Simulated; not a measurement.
# Charge state −1 of V_Mg-F_O in MgO (Fm-3m), part 2 of 2

Aim: the structure, spin and electronic states of V_Mg-F_O in MgO (Fm-3m) with charge −1. The model is a cell of 54 host atoms with 1 site emptied and F put on another atom's site.

Plane-wave PAW DFT, r2SCAN; relaxation and single points of a defect supercell at fixed charge in a uniform background.

So far: The structure; Relaxing the atoms, r2SCAN.

## Step 3: Single point on the relaxed structure

Level of this step: plane-wave PAW DFT, r2SCAN; single point of a charged defect supercell on the structure relaxed with r2SCAN; PAW set soft_1.

The relaxed structure is kept and the sampling changed to a 2×2×2 shifted mesh. This run also reports how far each state near the gap is spread.

The sampling is now a 2×2×2 shifted mesh.

Contents of qm1.point/input.yaml:

```yaml
crystal:
  checkpoint: "../qm1.relax.run"
  host: checkpoint
total_charge: -1
basis:
  ecutwfc: 500
  xc_grid: 2
hamiltonian:
  xc: r2scan
  pseudopotentials: { kind: paw, paw: { folder: soft_1 } }
kpoints:
  mp_grid: { grid: [2, 2, 2], shift: [0.5, 0.5, 0.5] }
scf:
  occupations: { method: fermi_dirac, width: 0.01 }
  max_iter: 100
output:
  forces: true
  eigenvalues: true
  charged_corrections:
    epsilon: 3.24
    static_epsilon: 10.37
    defect_position: [0.583333, 0.583333, 0.416667]
  eigenstates: { localisation: true }
  populations: true
  band_densities: [{ bands: [v1, v1] }, { bands: [c1, c1] }]
  write_density: true
  write_potential: true
  volumetric_format: npy
  elf: true
checkpoint:
  read: "../qm1.relax.run"
  write: "../qm1.point.run"
  compress: false
  write_wavefunctions: false
  write_every: 100000
```

The run is started by

```bash
$ dft run input.yaml --threads 8 --pin off --max-ram 15073MiB --backend cpu --events-out ev --progress --plain --runs-dir out
```

Numbers of over 12 decimals in the logs are rounded to 6 here.

The program printed:

```text
[...]
crystal.checkpoint: the structure is that of <dir>, a `relax` run, at its step 6: its result, under r2scan at a charge of -1 e; 53 atoms read, 0 with a starting moment; crystal.structure_sha256 for this input is
[...]
Crystal: 53 atoms, lattice volume = 502.776 Å³
Basis set: ecut = 500 eV, 12675 PW (Γ), exchange–correlation on 144×144×144 points (8 copies of the dense FFT grid, shifted against one another)
Bands: 265, of which v1, the nominal top of the filled ones, is band 212 counted from 1 (211 counted from 0)
Symmetry: 1 space group operations
[...]
k-points: 4 of 8 (time reversal used)
[...]
Stability of the state it starts from, as read at its close in the unpolarized treatment: not read negative (Ritz values of 1 − χ₀K, real part plus size of imaginary part, from 1.0 to 1.4, by its mixing steps under no symmetry)
[...]
SCF iter   6: F=-65755.966214 eV  HF=-65755.966214 eV  |F-HF|=2.62e-8  |Δ(HF+E_count)|=   2.45e-7  Δρ=4.60e-6  dr2=5.79e-8  dr2_τ=9.41e-9  ethr=2.36e-11  ⟨swp⟩=9.8  Hψ=7440  notcnv=0
SCF 1 converged in 6 iterations: F = -65755.966214 eV  dr2 = 5.79e-8
[...]
SCF converged after 6 iterations
Free energy (F): -65755.966214 eV
[...]
Internal energy: -65755.966214 eV  (E = F + TS)
E sigma→0 (E₀):  -65755.966214 eV
Fermi energy:    10.443708 eV
[...]
--- Forces (eV/Å), atoms counted from 1 ---
  atom   1  Mg    -0.00145791    -0.00147013     0.00905885
  atom   2  O     -0.00444260    -0.00445682    -0.00041617
  [... 25 atoms left out ...]
  atom  28  F      0.00138844     0.00325469     0.02316526
  [... 3 atoms left out ...]
  atom  32  O      0.01194762     0.03158760     0.00499775
  atom  33  Mg     0.00025859     0.01038330    -0.00086386
  atom  34  O     -0.03475198    -0.01203515    -0.01280144
  atom  35  Mg    -0.01266004    -0.00332204    -0.00408263
  [... 8 atoms left out ...]
  atom  44  O      0.03264678     0.01218769     0.00317939
  atom  45  Mg     0.01059569     0.00023763    -0.00114392
  atom  46  O     -0.01277321    -0.03571916    -0.01683498
  atom  47  Mg    -0.00304411    -0.01256305    -0.00330901
  [... 4 atoms left out ...]
  atom  52  Mg     0.00440312     0.00411015     0.00275086
  [... 1 atom left out ...]
  max |Σ_I F_I| component: 3.01e-2 eV/Å
--- Charged-cell corrections in eV (Makov–Payne, q = -1.000 e, ε = 3.240 of the electrons, 10.370 with the ions) ---
[...]
E_corr1          = +0.807157  (monopole, q²α_M/2εL)
  F Makov-Payne    = n/a  (the rows are of the electrons' constant alone; dft place-levels tells what screens the charge)
[...]
--- Band table (eV) ---
[...]
[... further k-points left out ...]
--- Löwdin populations: 53 sites ---
  site symbol       q [e]
     0     Mg      8.4371
     1      O      7.4279
  [... 25 atoms left out ...]
    27      F      7.7701
  [... 3 atoms left out ...]
    31      O      7.4388
    32     Mg      8.4261
    33      O      7.4389
    34     Mg      8.4261
  [... 8 atoms left out ...]
    43      O      7.4388
    44     Mg      8.4261
    45      O      7.4389
    46     Mg      8.4261
  [... 4 atoms left out ...]
    51     Mg      8.4362
  [... 1 atom left out ...]
  spilling = 0.008617 (of n_electrons = 424.000000)
--- Band densities, each state counted as filled ---
  window                                       electrons  max residual (eV)  cut levels
  bands: [v1, v1]                               2.000000            5.3e-10           0
  bands: [c1, c1]                               2.000000             8.3e-5           0
```

Elapsed: 35 s, on 8 threads of Arm Neoverse V1, shared host; peak memory 3.5 GiB.

Under r2SCAN at a 2×2×2 shifted mesh the largest force component on this structure is 0.04 eV/Å.

States next to the filling edge at the first k-point, on the run's own zero (eigenstates.tsv). The participation number counts the atoms that a state is spread over, of 53; bands count from 0.

```
spin  band  energy (eV)  occupation  participation  largest share on  share
both   206        7.042        2.00           13.2               O32   0.12
both   207        7.045        2.00           23.4               O50   0.06
both   208        7.226        2.00           10.5               O50   0.18
both   209        7.440        2.00            9.3               O32   0.20
both   210        7.494        2.00            8.9               O46   0.20
both   211        7.512        2.00            6.1               O50   0.36
both   212       13.369        0.00           50.4               F28   0.04
both   213       15.274        0.00           44.8               F28   0.07
both   214       15.804        0.00           38.0               F28   0.09
both   215       16.100        0.00           45.9               O30   0.05
both   216       16.129        0.00           46.2               O10   0.03
```

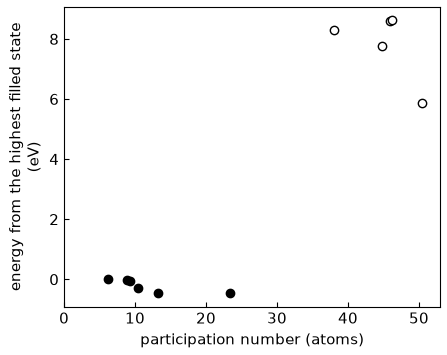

States next to the filling edge at the first k-point: energy against spread. Filled marks are occupied, open marks empty.

Under r2SCAN at the first k-point of a 2×2×2 shifted mesh, the highest filled state is spread over 6 of 53 atoms, and the lowest empty one, 5.86 eV above it, is spread over 50 of 53 atoms.

Löwdin populations of the atoms near the centre, and their excess over far atoms of the same element, which can also hold differences between inequivalent host sites (the log counts sites from 0):

```
atom  distance from the centre (Å)  electrons  excess
 F28                          1.16      7.770       -
Mg47                          2.40      8.426  -0.014
Mg35                          2.40      8.426  -0.014
Mg45                          2.40      8.426  -0.014
Mg33                          2.40      8.426  -0.014
 O46                          2.45      7.439   0.008
 O34                          2.45      7.439   0.008
 O44                          2.46      7.439   0.008
```

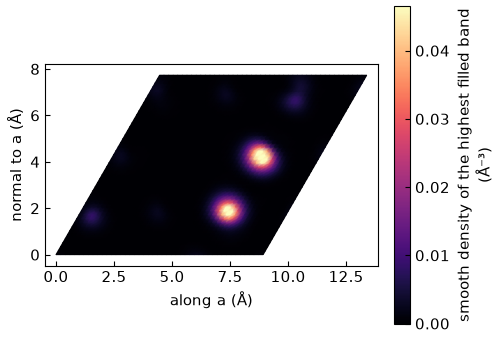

Smooth density of the highest filled band in the ac plane at fractional y = 0.583, through the centre.

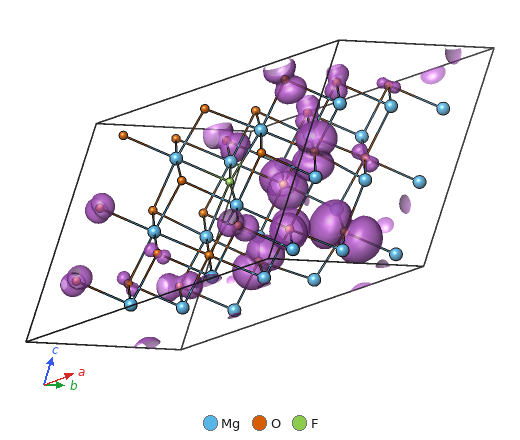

Surface of smooth density of the highest filled band = 0.018 Å⁻³, which holds about 70 % of the integral of its size.

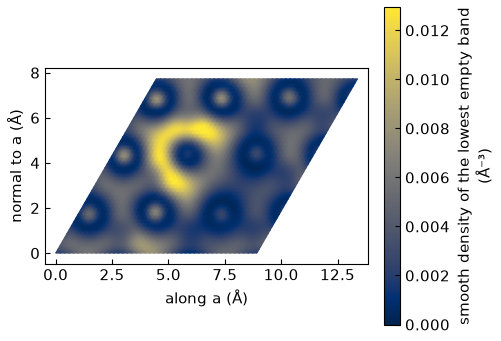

Smooth density of the lowest empty band in the ac plane at fractional y = 0.583, through the centre.

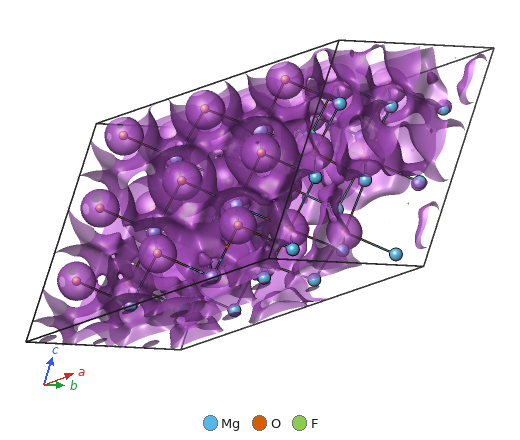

Surface of smooth density of the lowest empty band = 0.0035 Å⁻³, which holds about 70 % of the integral of its size.

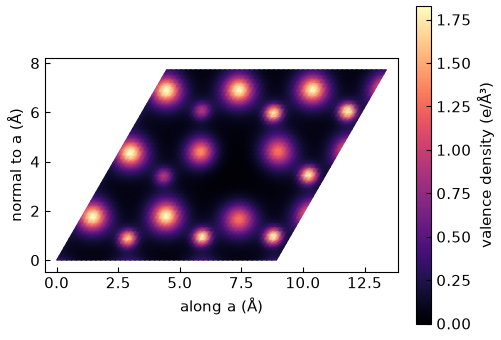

Valence density in the ac plane at fractional y = 0.583, through the centre. It is the smooth field of the valence electrons, not physical close to the nuclei.

From the caveats of place-levels on the r2SCAN run of this state at a 2×2×2 shifted mesh, each cut to its opening words:

- charge −1: it parts from the run at its places by a charge that spreads by about 2 Å along one vector (1.3 Å or more is wide), by its potential at epsilon 3.24, taken for [...]
- charge −1: its alignment with the host at atomic sites is doubtful: the cell is too small to show whether the defect's potential has decayed: take a larger one
- charge −1: the far atoms show a dipole or second moment of the defect's charge, for which the correction takes or leaves out 2.929 eV: further moments aren't read, and [...]

## Step 4: Results

* charge: −1
* total moment: none, the run has no spin polarisation
* energy gained in the first finished relaxation of this state as set up: 2.33 eV, from the randomly displaced start
* largest displacement from the ideal sites: 0.13 Å
* atoms nearest to the centre: F 1.16, Mg 2.40, Mg 2.40, Mg 2.40, Mg 2.40, O 2.45, O 2.45, O 2.46, O 2.46 Å
* highest filled state at the first k-point: spread over 6 of 53 atoms
* lowest empty state at the first k-point: 5.86 eV above it, spread over 50 of 53 atoms

At charge −1 the cell relaxes by 2.33 eV from its start (a figure that depends in part on that start) in its first finished relaxation; after the last one (r2SCAN) atoms stand up to 0.13 Å from the ideal sites; at the first k-point the highest filled state is spread over 6 of 53 atoms and the lowest empty one lies 5.86 eV above it. place-levels (r2SCAN) holds charge −1 at 0 μB (lowest) and 2 μB (6.54 eV over the lowest), and puts (0/−1) at 0.38 eV and (−1/−2) at 5.72 eV (with band filling) above the valence top, with a gap of 5.68 eV. The energy fell by 2.328 eV from the randomly displaced start; against the sites as typed, O46 ends farthest off, by 0.13 Å, once the mean shift is taken out. Against a neutral run at the same places, place-levels reads the difference in charge as wide (1.99 Å where it is widest against the cell, wide from 1.26 Å); the carrier so read can be that of either run. Limits: the images are only 8.9 Å apart; r2SCAN makes the gap too small and tends to spread out bound carriers.

[Logs are printed without paths, hosts, clocks, repeated set-up lines and the standing remarks that a program may print on its own settings, such as how far it seeks lower states.]

[Hosts, paths, dates, database ids (printed as entryN), source tags and the programs' standing remarks are cut or masked in the printed files.]

[A defect's name tells the site on which it was built; relaxed atoms can leave that site.]

[For some hosts the program warned that the k-mesh of the response run may be too coarse for force constants and the static dielectric constant; such warnings are not shown here.]
